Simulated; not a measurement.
**Rb2GdAgCl6: single-point calculation**

System: Rb2GdAgCl6 (disordered cell, 10 atoms in the cell).
Method: DFT, PBE, plane waves, PAW, spin-polarised.

The structure derives from a Materials Project entry. Figures and captions count atoms from 1; the log counts them from 0 in places.

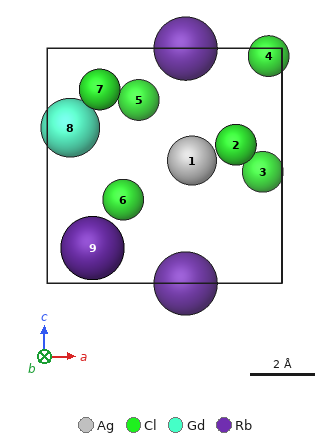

Figure 1. The structure (spheres-only view of the cell of the calculation, along the b axis; atoms are numbered from 1 in the order of the input).

### Summary

- outcome: converged
- electrons treated: 97
- free energy: −29952.1269 eV
- Fermi energy: 2.142 eV
- gap on the k-point mesh: 1.94 eV
- net moment of the cell: 7.00 μB
- integrated absolute moment: 7.03 μB
- pressure: −0.02 GPa
- largest force (length of the vector): 0.119 eV/Å
- hardware: 8 threads of Arm Neoverse V1, 24 GiB of memory available, shared host
- wall time: 9 s (CPU time 69 s)
- peak memory: 1.6 GiB

Settings chosen away from the usual ones: basis.xc_grid set to 4; scf.eigensolver.kind set to davidson; basis.precision set to f64. Semilocal DFT without U tends to delocalise the f electrons of such compounds and to underestimate the gap.

### Input
```yaml
crystal:
  lattice:
    - [7.3789955155, 0.0, 0.0]
    - [0.0, 7.3789955155, 0.0]
    - [0.0, 0.0, 7.3789955155]
  atoms:
    - { symbol: Ag, position: [0.6166235559, 0.7424869981, 0.5221645722] }
    - { symbol: Cl, position: [0.8037738466, 0.4461011513, 0.5895146674] }
    - { symbol: Cl, position: [0.9180337035, 0.9119060911, 0.4740602292] }
    - { symbol: Cl, position: [0.9431073588, 0.7459990569, 0.9669447469] }
    - { symbol: Cl, position: [0.3899126373, 0.8494674324, 0.7801018389] }
    - { symbol: Cl, position: [0.3238213446, 0.6257573354, 0.3557691417] }
    - { symbol: Cl, position: [0.2235192683, 0.354134673, 0.8247481363] }
    - { symbol: Gd, position: [0.0985320616, 0.6482251968, 0.6621095492], spin: 7.55 }
    - { symbol: Rb, position: [0.1930967916, 0.0406708736, 0.1494918694] }
    - { symbol: Rb, position: [0.5895641901, 0.5086988111, -0.0012826243] }
basis:
  ecutwfc: 420
  xc_grid: 4
  precision: f64
kpoints:
  mp_grid: { grid: [2, 2, 2] }
hamiltonian:
  xc: pbe
scf:
  occupations: { method: gaussian, width: 0.05 }
  lower_state_search: "off"
  eigensolver: { kind: davidson }
output:
  forces: true
  eigenvalues: true
  stress: true
magnetization:
  spin_polarized: true
```

Command:
```bash
dft run input.yaml --threads 8 --pin off --max-ram 14336MiB --backend cpu --events-out ev --progress --plain --runs-dir out
```

### Output
```
Engine: dft, aarch64-unknown-linux-gnu
Pseudopotentials: kind: paw
Pseudopotential: Ag, paw, valence charge 19, recommended cutoff 420 eV (normal), Ag.paw
Pseudopotential: Cl, paw, valence charge 7, recommended cutoff 420 eV (normal), Cl.paw
Pseudopotential: Gd, paw, valence charge 18, recommended cutoff 420 eV (normal), Gd.paw
Pseudopotential: Rb, paw, valence charge 9, recommended cutoff 420 eV (normal), Rb.paw
Functional definition: PBE
  parameter kappa = 0.804
  parameter beta = 0.06672455060314922
  exchange = pbe_x(kappa = kappa, mu = beta*pi^2/3)
  correlation = pbe_c(beta = beta)
Crystal: 10 atoms, lattice volume = 401.783 Å³
Basis set: ecut = 420 eV, 7881 PW (Γ), exchange–correlation on 200×200×200 points (64 copies of the dense FFT grid, shifted against one another)
Bands: 63, of which v1, the nominal top of the filled ones, is band 49 counted from 1 (48 counted from 0)
Symmetry: 1 space group operations
Space group: P1 (ITA 1), of the structure as read, at distance tolerance 7.4e-5 Å
Magnetic group: BNS 1.1 (UNI 1), of the structure as read, at distance tolerance 7.4e-5 Å
k-points: 8
Non-local potential: Ag, projectors of the file, l = 0: 3, l = 1: 2, l = 2: 2, l = 3: 1
Non-local potential: Cl, projectors of the file, l = 0: 2, l = 1: 2, l = 2: 2
Non-local potential: Gd, projectors of the file, l = 0: 3, l = 1: 2, l = 2: 2, l = 3: 3
Non-local potential: Rb, projectors of the file, l = 0: 3, l = 1: 2, l = 2: 2
PAW form: soft (Blöchl's): semilocal exchange-correlation on the pseudo side does not see the compensation charge
PAW one-centre angular grid: Ag, 590 points (default); XC on 64 Gauss nodes
PAW one-centre angular grid: Cl, 110 points (default); XC on 64 Gauss nodes
PAW one-centre angular grid: Gd, 590 points (default); XC on 64 Gauss nodes
PAW one-centre angular grid: Rb, 110 points (default); XC on 64 Gauss nodes
Initial density: superposition of atomic densities (chi_scale 0.1, normalization cell, long waves kept (reshape's long-wave potential 0.06 eV rms))
Starting moments: Σ|m| = 7.55 μB on 1 of 10 sites
Initial wavefunctions: pseudopotential atomic-orbital guess
Functional: x = pbe(κ = 0.804, μ = 0.2195149727645171), c = pbe(β = 0.06672455060314922)
SCF iter   1: F=—  HF=-29978.337442 eV  |F-HF|=—  |Δ(HF+E_count)|=         —  Δρ=2.51e-1 (↑8.17e-2 ↓2.51e-1)  dr2=6.29e2  dr2_m=3.11e1  M=0.837 μB ∫|m|=1.134 μB  β_m=0.02  ethr=1.00e-1  ⟨swp⟩=7.9  Hψ=2897  notcnv=0
Mixer restart at iter 1: flushing history
preconditioner: auto → none  [metal: Δε(μ)=0.002 eV  Ē_g=9.566 eV  σ=0.050 eV  W_gap=0.03  n_scr=80 (ndim 8)  ℏωp=16.3 eV  f_vac=0.225  D(μ)=22.41/eV (n_scr^D=202)  sad-step TF]
SCF iter   2: F=—  HF=-29962.672247 eV  |F-HF|=—  |Δ(HF+E_count)|=    1.57e1  Δρ=2.37e-1 (↑7.78e-2 ↓2.37e-1)  dr2=5.66e2  dr2_m=2.76e1  M=1.252 μB ∫|m|=1.372 μB  β_m=0.03  ethr=1.00e-1  ⟨swp⟩=2.0  Hψ=2016  notcnv=0
Mixer restart at iter 2: flushing history
iter 3 solved again at ethr=7.12e-3 eV; its pass at ethr=1.00e-1 eV (dr2=6.91e0 eV) is discarded
SCF iter   3: F=—  HF=-29952.028072 eV  |F-HF|=—  |Δ(HF+E_count)|=    1.06e1  Δρ=8.36e-2 (↑6.27e-2 ↓8.36e-2)  dr2=7.09e0  dr2_m=1.88e1  M=7.000 μB ∫|m|=7.405 μB  β_m=0.10  ethr=7.12e-3  ⟨swp⟩=6.4  Hψ=4408  notcnv=0  defer=39
Mixer restart at iter 3: flushing history
SCF iter   4: F=—  HF=-29951.564585 eV  |F-HF|=—  |Δ(HF+E_count)|=   4.63e-1  Δρ=7.58e-2 (↑5.60e-2 ↓7.58e-2)  dr2=6.19e0  dr2_m=1.52e1  M=7.000 μB ∫|m|=7.348 μB  β_m=0.16  ethr=7.12e-3  ⟨swp⟩=2.9  Hψ=2044  notcnv=0  defer=14
Mixer restart at iter 4: flushing history
SCF iter   5: F=—  HF=-29950.872512 eV  |F-HF|=—  |Δ(HF+E_count)|=   6.92e-1  Δρ=6.47e-2 (↑4.72e-2 ↓6.47e-2)  dr2=4.92e0  dr2_m=1.09e1  M=7.000 μB ∫|m|=7.271 μB  β_m=0.26  ethr=6.38e-3  ⟨swp⟩=2.3  Hψ=2024  notcnv=0  defer=5
Mixer restart at iter 5: flushing history
SCF iter   6: F=—  HF=-29949.916499 eV  |F-HF|=—  |Δ(HF+E_count)|=   9.56e-1  Δρ=4.94e-2 (↑3.52e-2 ↓4.94e-2)  dr2=3.38e0  dr2_m=6.17e0  M=7.000 μB ∫|m|=7.167 μB  β_m=0.45  ethr=5.07e-3  ⟨swp⟩=2.6  Hψ=2029  notcnv=0  defer=11
Mixer restart at iter 6: flushing history
SCF iter   7: F=—  HF=-29948.835466 eV  |F-HF|=—  |Δ(HF+E_count)|=    1.08e0  Δρ=2.95e-2 (↑2.08e-2 ↓2.95e-2)  dr2=1.74e0  dr2_m=2.11e0  M=7.000 μB ∫|m|=7.068 μB  β_m=0.87  ethr=3.49e-3  ⟨swp⟩=4.7  Hψ=2235  notcnv=0  defer=10
Mixer restart at iter 7: flushing history
SCF iter   8: F=—  HF=-29948.535652 eV  |F-HF|=—  |Δ(HF+E_count)|=   3.00e-1  Δρ=8.72e-3 (↑5.29e-3 ↓8.72e-3)  dr2=5.00e-1  dr2_m=9.37e-2  M=7.000 μB ∫|m|=7.022 μB  β_m=0.30  ethr=1.79e-3  ⟨swp⟩=5.7  Hψ=2430  notcnv=0  defer=9
Mixer restart at iter 8: flushing history
spin-set hold released at iteration 8 (site moments contracting): the magnetisation degrees of freedom join the quasi-Newton model from the next iteration; the mixer history was flushed
SCF iter   9: F=—  HF=-29950.366494 eV  |F-HF|=—  |Δ(HF+E_count)|=    1.83e0  Δρ=6.12e-3 (↑3.72e-3 ↓6.12e-3)  dr2=1.71e-1  dr2_m=5.40e-2  M=7.000 μB ∫|m|=7.026 μB  β_m=0.65  ethr=5.15e-4  ⟨swp⟩=5.6  Hψ=2485  notcnv=0  defer=10
SCF iter  10: F=—  HF=-29952.172571 eV  |F-HF|=—  |Δ(HF+E_count)|=    1.81e0  Δρ=2.42e-3 (↑2.42e-3 ↓2.15e-3)  dr2=1.67e-1  dr2_m=2.53e-3  M=7.000 μB ∫|m|=7.025 μB  β_m=0.58  ethr=1.76e-4  ⟨swp⟩=7.4  Hψ=3410  notcnv=0  defer=20
SCF iter  11: F=—  HF=-29952.138708 eV  |F-HF|=—  |Δ(HF+E_count)|=   3.39e-2  Δρ=1.40e-3 (↑1.13e-3 ↓1.40e-3)  dr2=5.04e-2  dr2_m=2.08e-4  M=7.000 μB ∫|m|=7.038 μB  β_m=0.49  ethr=1.73e-4  ⟨swp⟩=6.5  Hψ=2853  notcnv=0  defer=15
SCF iter  12: F=—  HF=-29952.127032 eV  |F-HF|=—  |Δ(HF+E_count)|=   1.17e-2  Δρ=2.90e-4 (↑2.32e-4 ↓2.90e-4)  dr2=8.76e-4  dr2_m=4.69e-5  M=7.000 μB ∫|m|=7.028 μB  β_m=0.52  ethr=5.20e-5  ⟨swp⟩=4.9  Hψ=2484  notcnv=0  defer=9
SCF iter  13: F=—  HF=-29952.126900 eV  |F-HF|=—  |Δ(HF+E_count)|=   1.31e-4  Δρ=1.82e-4 (↑1.82e-4 ↓1.77e-4)  dr2=4.25e-4  dr2_m=9.91e-6  M=7.000 μB ∫|m|=7.030 μB  β_m=0.51  ethr=9.03e-7  ⟨swp⟩=4.1  Hψ=2562  notcnv=0  defer=2
SCF iter  14: F=—  HF=-29952.126843 eV  |F-HF|=—  |Δ(HF+E_count)|=   5.74e-5  Δρ=5.52e-5 (↑4.86e-5 ↓5.52e-5)  dr2=3.10e-5  dr2_m=1.15e-6  M=7.000 μB ∫|m|=7.029 μB  β_m=0.47  ethr=4.38e-7  ⟨swp⟩=3.0  Hψ=2234  notcnv=0
SCF iter  15: F=—  HF=-29952.126873 eV  |F-HF|=—  |Δ(HF+E_count)|=   2.95e-5  Δρ=1.78e-5 (↑1.52e-5 ↓1.78e-5)  dr2=2.16e-6  dr2_m=1.63e-7  M=7.000 μB ∫|m|=7.029 μB  β_m=0.49  ethr=3.20e-8  ⟨swp⟩=4.0  Hψ=2285  notcnv=0
SCF iter  16: F=—  HF=-29952.126873 eV  |F-HF|=—  |Δ(HF+E_count)|=   1.02e-8  Δρ=7.20e-6 (↑5.07e-6 ↓7.20e-6)  dr2=1.68e-7  dr2_m=3.10e-8  M=7.000 μB ∫|m|=7.029 μB  β_m=0.56  ethr=2.23e-9  ⟨swp⟩=3.5  Hψ=2255  notcnv=0
SCF iter  17: F=-29952.126873 eV  HF=-29952.126873 eV  |F-HF|=1.97e-9  |Δ(HF+E_count)|=   5.02e-8  Δρ=1.79e-6 (↑1.38e-6 ↓1.79e-6)  dr2=1.56e-8  dr2_m=2.96e-9  M=7.000 μB ∫|m|=7.029 μB  ethr=1.74e-10  ⟨swp⟩=3.8  Hψ=2406  notcnv=0
SCF 1 converged in 17 iterations: F = -29952.126873 eV  dr2 = 1.56e-8
  Residual-converged pass: ⟨swp⟩=3.0  Hψ=1930  notcnv=0  max |occ|·‖R‖ = 6.1e-6 eV (tolerance 6.7e-6 eV)  dr2=1.57e-8  dr2_m=2.99e-9  dr2_onsite=7.94e-9  max |Δocc| = 1.7e-170
  greatest PAW one-centre occupation: 1.000 electrons in one spin orbital (limit 2), on the Ag atom at site 0 (counted from 0), in its partial waves of l = 0
```

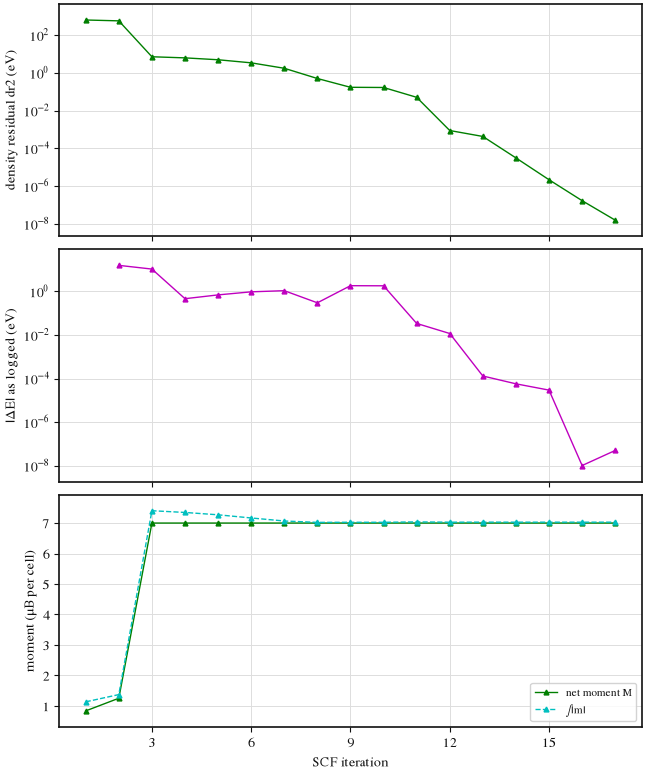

Figure 2. Convergence of the self-consistent field: density residual dr2, size of the energy change and magnetic moment against the SCF iteration. The residual falls at every step. The net moment goes from 0.8 to 7.0 μB per cell.

```
SCF converged after 17 iterations
Magnetization: 7.0000 μB (52.0000 up, 45.0000 down)
Absolute magnetization: 7.0290 μB (∫|ρ↑−ρ↓|, with the PAW one-centre terms)
Spin contamination: 0.0082 ħ² per cell (⟨S²⟩ above its minimum at these occupations)
Per-site moments (μB) at R_I (Å): [(0.00382246165565812, 1.0625774083046975), (0.0025391966199107686, 1.0864653036220546), (0.002693172018598514, 1.0625774083046975), (0.001543769325237062, 1.083199558049996), (0.0016030055653007832, 1.0948262074042154), (0.0005282466135141968, 1.0849316059008038), (0.0025586113325174915, 1.0913852930310772), (6.871644992713863, 1.083199558049996), (7.800678760131e-5, 1.3008601775206166), (-1.789453010435955e-5, 1.299663213242097)]
Free energy (F): -29952.126873 eV
Harris-Foulkes:  -29952.126873 eV  (|F-HF|=1.97e-9)
Internal energy: -29952.126873 eV  (E = F + TS)
E sigma→0 (E₀):  -29952.126873 eV
Fermi energy:    2.141610 eV
--- Per-component energies (eV) ---
  E_band       = -1067.241111
  E_kinetic    = 2280.729864
  E_local      = -12554.522437  (includes V_loc(G=0)·N_el)
  E_nonlocal   = 890.421431
  E_hartree    = 5192.176424
  E_xc         = -1321.465522
  E_vxc        = -1492.496725  (∫ρ·V_xc dr)
  E_paw        = -19546.806358  (= ΣΔE_a)
  E_vpaw       = -575.728060  (= ΣTr[D̂ρ^β])
  E_aug_tail   = 0.000849  (compensation charges beyond the density's cutoff)
  E_ewald      = -4892.661124
  E_smearing   = -0.000000  (= −TS)
  E_closure    = -0.000000  (closes the sum)
  Σ components = -29952.126873   (vs F -29952.126873, Δ=0.00e0)
--- Forces (eV/Å), atoms counted from 1 ---
  atom   1  Ag     0.01087997     0.02240375     0.01658552
  atom   2  Cl     0.04345527    -0.07865606    -0.05278848
  atom   3  Cl    -0.01789476     0.02259046     0.04740729
  atom   4  Cl    -0.03831874     0.11097099    -0.01668463
  atom   5  Cl    -0.03958521    -0.01910375     0.08650934
  atom   6  Cl    -0.02236023     0.00239058    -0.00531178
  atom   7  Cl     0.08448719    -0.02041480    -0.01985697
  atom   8  Gd    -0.03368513    -0.00139632    -0.06979845
  atom   9  Rb    -0.02581783    -0.02464775     0.01795794
  atom  10  Rb     0.03884320    -0.01411531    -0.00399346
  max |Σ_I F_I| component: 2.63e-5 eV/Å
--- Stress (GPa, compression-positive) ---
       -0.101098      -0.080606       0.193377
       -0.080606       0.236123       0.211489
        0.193377       0.211489      -0.181288
  P = ⅓ Tr σ = -0.0154 GPa (-0.154 kbar)
--- Band table (eV; the first three rows and the last of 16) ---
  k-point 0 ↑: bands = ["-87.9627", "-51.5250", "-51.4874", "-51.4653", "-42.6247", "-24.3335", "-24.1939", "-20.0883", "-20.0648", "-20.0573", "-12.5790", "-12.3840", "-12.3045", "-12.1509", "-12.0858", "-11.9749", "-8.4692", "-8.4213", "-8.3832", "-8.3354", "-8.2867", "-8.2389", "-2.2640", "-2.1819", "-2.1781", "-2.1593", "-2.1416", "-2.1346", "-2.1046", "-2.0178", "-1.8260", "-1.7239", "-1.5655", "-1.4583", "-1.3148", "-1.2578", "-1.0363", "-0.9675", "-0.7679", "-0.6469", "-0.5628", "-0.4955", "-0.3254", "-0.1880", "-0.0572", "0.0578", "0.0901", "0.1890", "0.2508", "0.4131", "0.8218", "1.1712", "4.5010", "5.5166", "5.5982", "5.6491", "6.5471", "7.0225", "7.2590", "7.4393", "7.5918", "7.8024", "8.0580"]
  k-point 1 ↑: bands = ["-87.9627", "-51.5250", "-51.4874", "-51.4653", "-42.6247", "-24.3335", "-24.1939", "-20.0883", "-20.0648", "-20.0573", "-12.5659", "-12.3934", "-12.3006", "-12.1569", "-12.0952", "-11.9685", "-8.4696", "-8.4204", "-8.3852", "-8.3344", "-8.2836", "-8.2406", "-2.2301", "-2.1862", "-2.1769", "-2.1666", "-2.1425", "-2.1344", "-2.1048", "-1.9913", "-1.8478", "-1.6988", "-1.5694", "-1.5022", "-1.2436", "-1.1688", "-1.0545", "-1.0186", "-0.7399", "-0.7034", "-0.5667", "-0.5139", "-0.3015", "-0.2068", "-0.1832", "0.0403", "0.1019", "0.1754", "0.2863", "0.4335", "0.7967", "1.1459", "5.0938", "5.5317", "5.5906", "5.6256", "5.9383", "7.1034", "7.2216", "7.4187", "7.6669", "7.7753", "7.9528"]
  k-point 2 ↑: bands = ["-87.9627", "-51.5250", "-51.4874", "-51.4653", "-42.6247", "-24.3334", "-24.1939", "-20.0883", "-20.0648", "-20.0573", "-12.5727", "-12.3801", "-12.3051", "-12.1658", "-12.0841", "-11.9726", "-8.4784", "-8.4291", "-8.3752", "-8.3355", "-8.2879", "-8.2283", "-2.2447", "-2.1847", "-2.1763", "-2.1658", "-2.1432", "-2.1325", "-2.1049", "-2.0080", "-1.7920", "-1.7334", "-1.5640", "-1.4476", "-1.2786", "-1.2253", "-1.0419", "-0.9040", "-0.8222", "-0.6739", "-0.5943", "-0.4661", "-0.3895", "-0.1694", "-0.0708", "0.0353", "0.0748", "0.1766", "0.2287", "0.4346", "0.7453", "1.1367", "4.9785", "5.5707", "5.6014", "5.6344", "5.9611", "7.0407", "7.2934", "7.5766", "7.7697", "7.8585", "7.9530"]
  k-point 7 ↓: bands = ["-87.9595", "-51.5222", "-51.4835", "-51.4622", "-39.5736", "-24.3334", "-24.1939", "-17.9380", "-17.9184", "-17.9101", "-12.4985", "-12.3803", "-12.2931", "-12.1358", "-12.0558", "-11.9174", "-8.4707", "-8.4178", "-8.3699", "-8.3432", "-8.2851", "-8.2366", "-2.0605", "-1.7366", "-1.6956", "-1.5546", "-1.3729", "-1.3167", "-1.0835", "-1.0595", "-1.0010", "-0.8565", "-0.6475", "-0.5515", "-0.4676", "-0.4046", "-0.3454", "-0.2158", "-0.1839", "0.1222", "0.1815", "0.2545", "0.3695", "0.7827", "1.1610", "3.1138", "3.1567", "3.1586", "3.1789", "3.2161", "3.2364", "3.2515", "5.3999", "6.1169", "6.1703", "6.3610", "6.4744", "6.8651", "6.9482", "7.2164", "7.8002", "7.8597", "8.1694"]
```

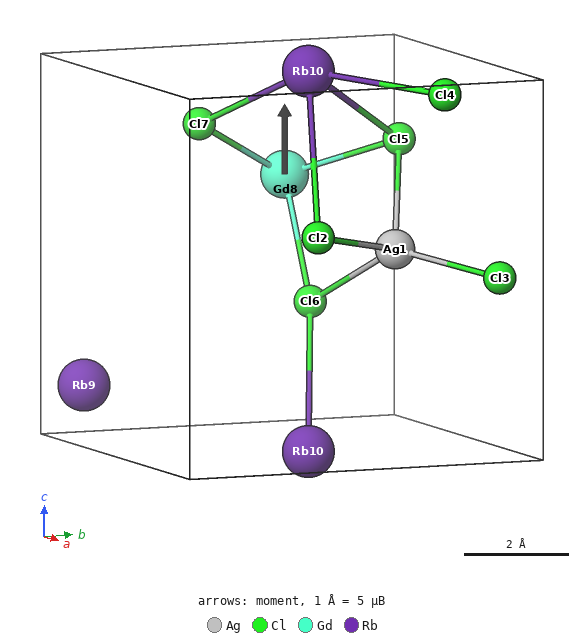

Figure 3. Magnetic moments of the sites as black arrows (ball-and-stick view of the cell of the calculation, seen slightly off an axis; atoms are numbered from 1 in the order of the input); small moments hardly show. The run is collinear, so the axis drawn is arbitrary. Site moments: Gd8 (6.87 μB). They are counted near the atoms and needn't add up to the moment of the cell.

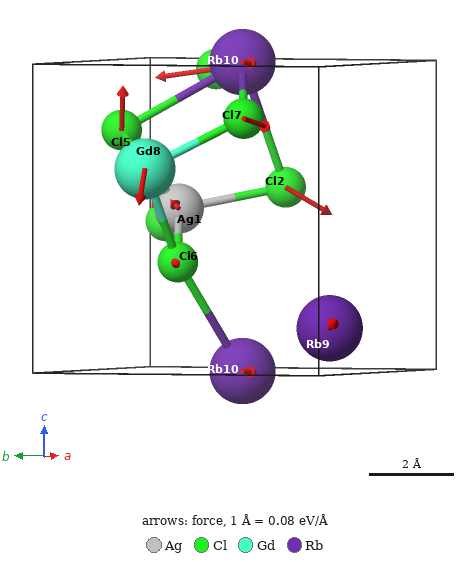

Figure 4. Forces on the atoms as red arrows (ball-and-stick view of the cell of the calculation, seen at an oblique angle; atoms are numbered from 1 in the order of the input). The largest act on Cl4 (0.12 eV/Å); Cl2 (0.10 eV/Å); Cl5 (0.10 eV/Å); Cl7 (0.09 eV/Å), among others. The geometry is not a stationary point of this energy.
